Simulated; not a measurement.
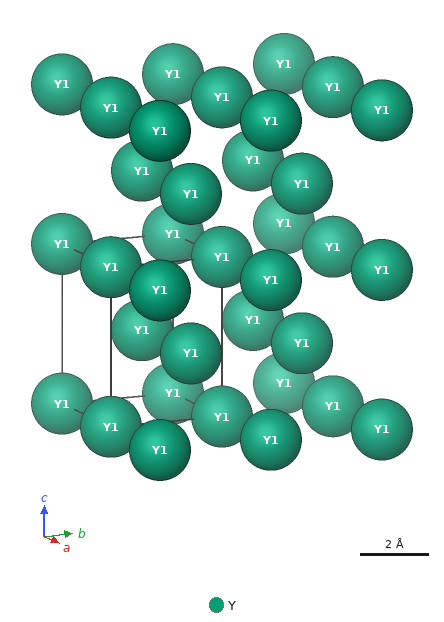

*The structure (spheres-only view of the cell 2 times as large as that of the calculation, set on its symmetry axes, repeated 2 × 2 × 2, seen slightly off an axis; atoms are numbered from 1 in the order of the input). An atom can appear more than once, as a periodic image.*

# Y: single-point calculation

System: Y (1 atom in the cell).
Method: DFT r2SCAN, scalar-relativistic, plane waves, PAW, no spin polarisation.

The structure derives from an entry of the Crystallography Open Database. It belongs to a series of runs on one base structure; here: strain +0.025 along x and y, -0.025 along z, atoms carried along. Figures and captions count atoms from 1; the log counts them from 0 in places.

## Log
```
Engine: dft, aarch64-unknown-linux-gnu
Pseudopotentials: kind: paw
Pseudopotential: Y, paw, valence charge 11, recommended cutoff 500 eV (meta_gga), Y.paw
Functional definition: r2SCAN
  parameter k0 = 0.174
  parameter k1 = 0.065
  parameter a1 = 4.9479
  exchange = r2scan_x(k0 = k0, k1 = k1, a1 = a1)
  correlation = r2scan_c
Crystal: 1 atoms, lattice volume = 31.438 Å³
Basis set: ecut = 500 eV, 821 PW (Γ), exchange–correlation on 108×108×108 points (64 copies of the dense FFT grid, shifted against one another)
Bands: 10, of which v1, the nominal top of the filled ones, is band 6 counted from 1 (5 counted from 0)
Symmetry: 16 space group operations
Space group: I4/mmm (ITA 139), of the structure as read, at distance tolerance 3.2e-5 Å
k-points: 349 of 4096
Non-local potential: Y, projectors of the file, l = 0: 3, l = 1: 2, l = 2: 2, l = 3: 1
PAW form: soft (Blöchl's): semilocal exchange-correlation on the pseudo side does not see the compensation charge
PAW frozen core: Y, regenerated for the run's functional (the file was generated under x = pbe(κ = 0.804, μ = 0.2195149727645171), c = pbe(β = 0.06672455060314922))
PAW one-centre angular grid: Y, 590 points (default); XC on 160 Gauss nodes
Initial density: superposition of atomic densities (neutral atoms: chi_scale 0, normalization atom), corrected by the library's trained network
Initial wavefunctions: pseudopotential atomic-orbital guess
Functional: x = r2scan, c = r2scan; τ floored in thin density (d = 2e-4 eV/Å³)
SCF iter   1: F=—  HF=-3859.626263 eV  |F-HF|=—  |Δ(HF+E_count)|=         —  Δρ=4.24e-3  dr2=3.12e-3  dr2_τ=1.70e-3  ethr=1.77e-3  ⟨swp⟩=5.0  Hψ=19662  notcnv=0
preconditioner: auto → none  [metal: Δε(μ)=0.007 eV  Ē_g=4.895 eV  σ=0.150 eV  W_gap=0.03  n_scr=8 (ndim 8)  ℏωp=11.5 eV  f_vac=0.000  D(μ)=1.48/eV (n_scr^D=14)  sad-step TF]
SCF iter   2: F=—  HF=-3859.653420 eV  |F-HF|=—  |Δ(HF+E_count)|=   2.72e-2  Δρ=2.68e-3  dr2=1.34e-3  dr2_τ=5.69e-5  ethr=2.83e-5  ⟨swp⟩=2.0  Hψ=9341  notcnv=0  defer=38
SCF iter   3: F=—  HF=-3859.654110 eV  |F-HF|=—  |Δ(HF+E_count)|=   6.91e-4  Δρ=2.47e-4  dr2=2.12e-5  dr2_τ=6.00e-6  ethr=1.22e-5  ⟨swp⟩=2.0  Hψ=4935  notcnv=0  defer=38
SCF iter   4: F=—  HF=-3859.654170 eV  |F-HF|=—  |Δ(HF+E_count)|=   5.97e-5  Δρ=1.01e-4  dr2=2.72e-6  dr2_τ=1.17e-7  ethr=1.92e-7  ⟨swp⟩=2.0  Hψ=5404  notcnv=0  defer=38
iter 5 did not close the SCF: its close was put off for the readings that it lacked (scf_convergence_deferred on its scf_iter line)
SCF iter   5: F=-3859.654175 eV  HF=-3859.654175 eV  |F-HF|=1.87e-7  |Δ(HF+E_count)|=   4.50e-6  Δρ=2.30e-5  dr2=9.43e-8  dr2_τ=8.45e-9  ethr=2.47e-8  ⟨swp⟩=2.0  Hψ=5406  notcnv=0  defer=38
SCF iter   6: F=-3859.654175 eV  HF=-3859.654175 eV  |F-HF|=1.65e-8  |Δ(HF+E_count)|=   1.97e-7  Δρ=7.33e-6  dr2=1.11e-8  dr2_τ=2.89e-10  ethr=8.58e-10  ⟨swp⟩=5.9  Hψ=17884  notcnv=0
SCF 1 converged in 6 iterations: F = -3859.654175 eV  dr2 = 1.11e-8
  greatest PAW one-centre occupation: 0.996 electrons in one spin orbital (limit 2), on the Y atom at site 0 (counted from 0), in its partial waves of l = 0
SCF converged after 6 iterations
Free energy (F): -3859.654175 eV
Harris-Foulkes:  -3859.654175 eV  (|F-HF|=1.65e-8)
Internal energy: -3859.637272 eV  (E = F + TS)
E sigma→0 (E₀):  -3859.645724 eV
Entropy (-TS):   -0.016902 eV (-16.902 meV/atom)
Fermi energy:    9.940608 eV
--- Per-component energies (eV) ---
  E_band       = -123.244427
  E_kinetic    = 304.971105
  E_local      = -596.810723  (includes V_loc(G=0)·N_el)
  E_nonlocal   = 50.096498
  E_hartree    = 188.841039
  E_xc         = -167.629692
  E_vxc        = -221.648861  (∫ρ·V_xc dr)
  E_paw        = -2841.726465  (= ΣΔE_a)
  E_vpaw       = -49.706390  (= ΣTr[D̂ρ^β])
  E_aug_tail   = 0.000003  (compensation charges beyond the density's cutoff)
  E_vtau       = 12.171452  (kinetic-family band-sum trace: ∫τ·v_τ [+ j·A + Jᵃ·Aᵃ] dr)
  E_ewald      = -797.225084
  E_core_change = -0.153953  (= ΣΔE_core)
  E_smearing   = -0.016902  (= −TS)
  E_closure    = 0.000000  (closes the sum)
  Σ components = -3859.654175   (vs F -3859.654175, Δ=0.00e0)
--- Forces (eV/Å), atoms counted from 1 ---
  atom   1  Y      0.00000000     0.00000000    -0.00000000
  max |Σ_I F_I| component: 9.24e-33 eV/Å
--- Stress (GPa, compression-positive) ---
        1.957281       0.000000       0.000000
        0.000000       1.957281      -0.000000
        0.000000       0.000000       2.762908
  P = ⅓ Tr σ = 2.2258 GPa (22.258 kbar)
--- Band table (eV; the first three rows and the last of 349) ---
  k-point 0: bands = ["-34.1662", "-13.1783", "-13.1717", "-13.1717", "4.8814", "11.8975", "11.8975", "12.2714", "13.9309", "14.4876"]
  k-point 1: bands = ["-34.1631", "-13.2017", "-13.1779", "-13.1758", "4.9872", "11.8202", "11.9453", "12.2663", "13.8809", "14.4161"]
  k-point 2: bands = ["-34.1542", "-13.2778", "-13.1876", "-13.1851", "5.2943", "11.5338", "12.0564", "12.3474", "13.7887", "14.2535"]
  k-point 348: bands = ["-34.0467", "-13.8005", "-13.4404", "-13.4404", "8.0510", "8.8859", "12.6521", "15.7758", "16.1790", "16.1790"]
```

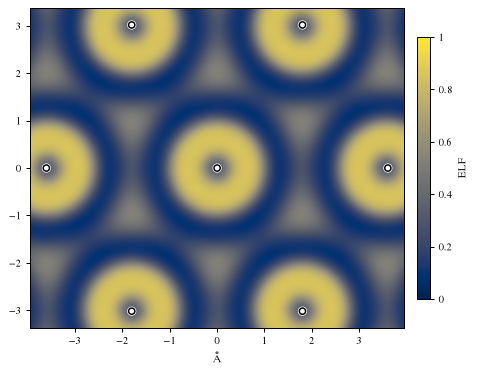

*Electron localisation function on the (101) plane of the conventional cell. Circles mark the nuclei in the plane (Y).*

Atoms in the plane: Y. Y–Y (3.52 Å): the ELF is about 0.20 at the midpoint (no shared electron pair). Y–Y (3.60 Å): the ELF is about 0.30 at the midpoint (no shared electron pair). The strong features right at Y lie inside the PAW spheres (semicore, d or f shells) and say nothing about bonding. Core electrons are frozen (PAW), so the fields are smoothed inside the atomic spheres.

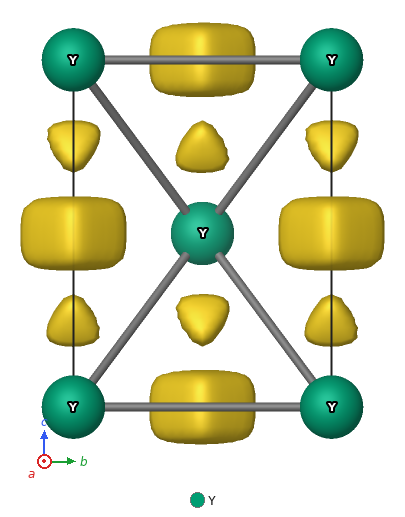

*Isosurface of the electron localisation function at 0.6 (yellow), seen along the a axis. Only the valence region is drawn (cores and ρ < 0.01 e/Å³ removed). Sticks mark near contacts. The outline is the cell set on symmetry axes.*

Along the contacts the grid gives the following. Y–Y (3.52 Å): the ELF is about 0.20 at the midpoint; no localised pair between them. Y–Y (3.60 Å): the ELF is about 0.30 at the midpoint; no shared electron pair.

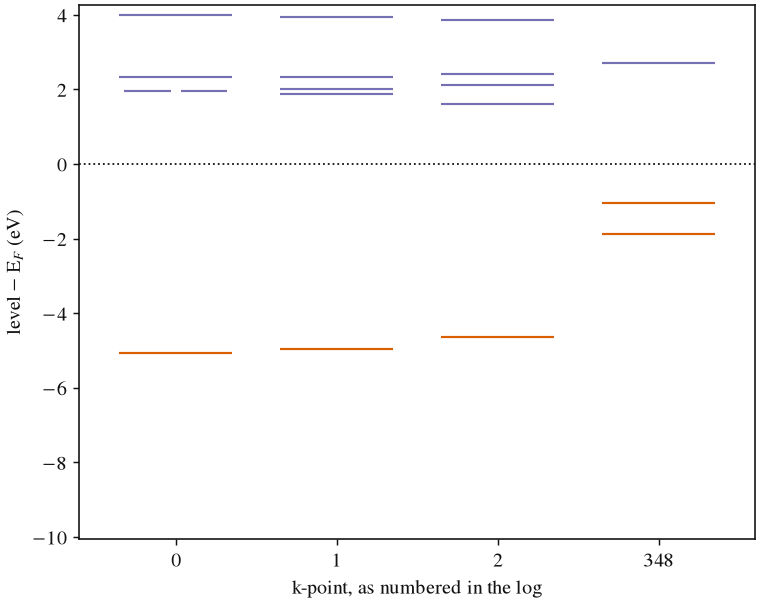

*Kohn–Sham levels near the Fermi level (dotted) at the few k-points that the log prints; levels within 0.02 eV of each other stand side by side.*

The system is metallic on the full mesh.

This output came from the following input.

## Input
```yaml
crystal:
  lattice:
    - [0.0, 2.547125, 2.422875]
    - [2.547125, 0.0, 2.422875]
    - [2.547125, 2.547125, 0.0]
  atoms:
    - { symbol: "Y", position: [0.0, 0.0, 0.0] }
basis:
  ecutwfc: 500
kpoints:
  mp_grid: { grid: [16, 16, 16] }
hamiltonian:
  xc: r2scan
scf:
  occupations: { method: gaussian, width: 0.15 }
output:
  forces: true
  stress: true
  eigenvalues: true
  write_density: true
  write_potential: true
  elf: true
  volumetric_format: npy
```

Launched with:
```bash
dft run input.yaml --threads 1 --pin off --max-ram 2560MiB --backend cpu --events-out ev --progress --plain --runs-dir out
```

## Key numbers

```json
{"quantity": "outcome", "value": "converged"}
{"quantity": "space group (tolerance 0.01 Å)", "value": "I4/mmm (139)"}
{"quantity": "electrons treated", "value": "11"}
{"quantity": "free energy", "value": "−3859.6542 eV"}
{"quantity": "Fermi energy", "value": "9.941 eV"}
{"quantity": "gap on the k-point mesh", "value": "none (metallic)"}
{"quantity": "pressure", "value": "2.23 GPa"}
{"quantity": "largest force (length of the vector)", "value": "under 0.001 eV/Å"}
{"quantity": "hardware", "value": "1 thread of Arm Neoverse V1, 24 GiB of memory available, shared host"}
{"quantity": "wall time", "value": "17 s"}
{"quantity": "peak memory", "value": "0.47 GiB"}
```
